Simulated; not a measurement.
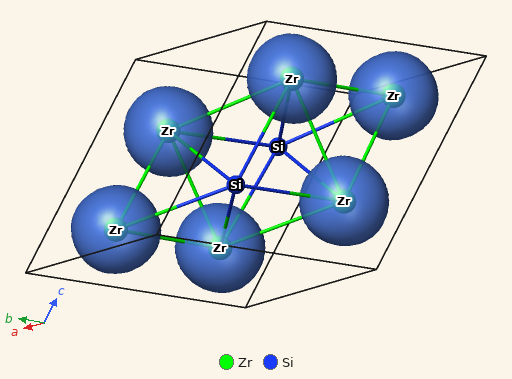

Zr$_{3}$Si. Isosurface of the valence charge density (pseudo) at 0.6 e/Å³ (blue), seen at an oblique angle. Sticks mark near contacts.

Space group P1; a structure from a database of computed crystals, not necessarily the ambient phase; changed on purpose from its base cell (all atoms moved at random, sigma 0.05 A a component); not relaxed (largest force 0.8 eV/Å).

The calculation used an electronic-structure code, DFT r2SCAN, scalar-relativistic, plane waves, PAW.

**Which contacts does the surface bridge?**

At this value the density breaks into separate islands; it holds about 60 % of the electrons treated as valence (semicore included). It bridges none of the near contacts. It is pinched off along the sampled Zr–Zr (2.85 Å), Zr–Si (2.93 Å), Zr–Zr (2.92 Å) and Zr–Zr (2.97 Å) contacts. On the grid the lowest density along these lines, outside the cores, is 0.28 e/Å³ (Zr–Zr, 2.85 Å), 0.23 e/Å³ (Zr–Si, 2.93 Å), 0.25 e/Å³ (Zr–Zr, 2.92 Å) and 0.21 e/Å³ (Zr–Zr, 2.97 Å).

Time and hardware: the r2SCAN single point behind this (8 atoms in its input) took 2.3 min of wall time on 2 threads of Arm Neoverse V2, with a peak memory of 1.4 GiB. The host was shared, and the program was a development build.
